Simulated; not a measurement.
Run report: CH₅BSi₂, single-point calculation

The run: single-point calculation of CH₅BSi₂. Method and program: RKS r2SCAN-D4/def2-TZVPP.

The geometry comes from this level: PBE0-D4/def2-TZVP.

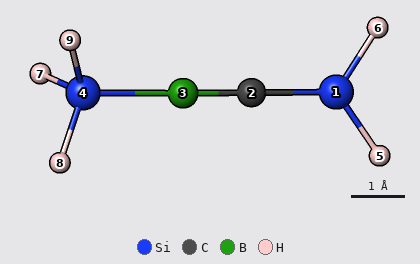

*The structure as given in the input (ball-and-stick view, seen at a tilt; atoms are numbered from 1 in the order of the input).*

## Input file
```yaml
crystal:
  periodic: [false, false, false]
  atoms:
    - {symbol: Si, position_ang: [2.443966, 1.180648, -0.323538]}
    - {symbol: C, position_ang: [0.949038, 0.447208, -0.117483]}
    - {symbol: B, position_ang: [-0.257224, -0.145812, 0.049202]}
    - {symbol: Si, position_ang: [-2.027980, -0.986391, 0.273496]}
    - {symbol: H, position_ang: [3.707806, 0.449672, -0.578334]}
    - {symbol: H, position_ang: [2.671979, 2.644277, -0.275380]}
    - {symbol: H, position_ang: [-2.837993, -0.741782, -0.950341]}
    - {symbol: H, position_ang: [-1.913940, -2.453894, 0.482651]}
    - {symbol: H, position_ang: [-2.735651, -0.393926, 1.439725]}
basis:
  gaussian: {orbitals: def2-TZVPP}
hamiltonian: {xc: r2scan, dispersion: d4}
```

Command:
```bash
dft run in.yaml --threads 2 --pin off --events-out ev --progress --plain --max-ram 4352MiB
```

## Output
```
Functional definition: r2SCAN
  name "r2SCAN"
  cite "Furness, Kaplan, Ning, Perdew & Sun, J. Phys. Chem. Lett. 11, 8208 (2020) doi:10.1021/acs.jpclett.0c02405"
  cite "Furness, Kaplan, Ning, Perdew & Sun, J. Phys. Chem. Lett. 11, 9248 (2020) doi:10.1021/acs.jpclett.0c03077"
  parent r2scan
  parameter k0 = 0.174
  parameter k1 = 0.065
  parameter a1 = 4.9479
  exchange = r2scan_x(k0 = k0, k1 = k1, a1 = a1)
  correlation = r2scan_c
1220 factors; their error is unknown
mean field evaluation 1: about -17532.9406 eV, gradient 6.9e1 eV
mean field evaluation 2: about -17482.7271 eV, gradient 1.2e2 eV
mean field evaluation 4: about -17543.5883 eV, gradient 2.1e1 eV
mean field evaluation 8: about -17545.3230 eV, gradient 4.9e-2 eV
mean field evaluation 16: about -17545.2896 eV, gradient 8.1e-5 eV
mean field -17545.28955211 eV, -644.7774984158 hartree, gradient 1.2e-5 eV, S^2 0.000000; 0 other end points of the search recorded, 0 dependent functions left out
reference -17545.28956729 eV, -644.7774989734 hartree; 22, 22 occupied and 194, 194 virtual orbitals, 1220 factors
Total energy: -17545.33759416 eV, -644.7792639285 hartree
```

## Results in brief

```csv
quantity,value
outcome,converged
total energy,−17545.3376 eV
mean-field energy,−17545.2896 eV
dispersion energy,−0.0480 eV
SCF solution under orbital rotations,stable
hardware,"2 threads of Arm Neoverse V2, 23 GiB of memory available, shared host"
wall time,4 s (CPU time 7.4 s)
peak memory,0.26 GiB
```
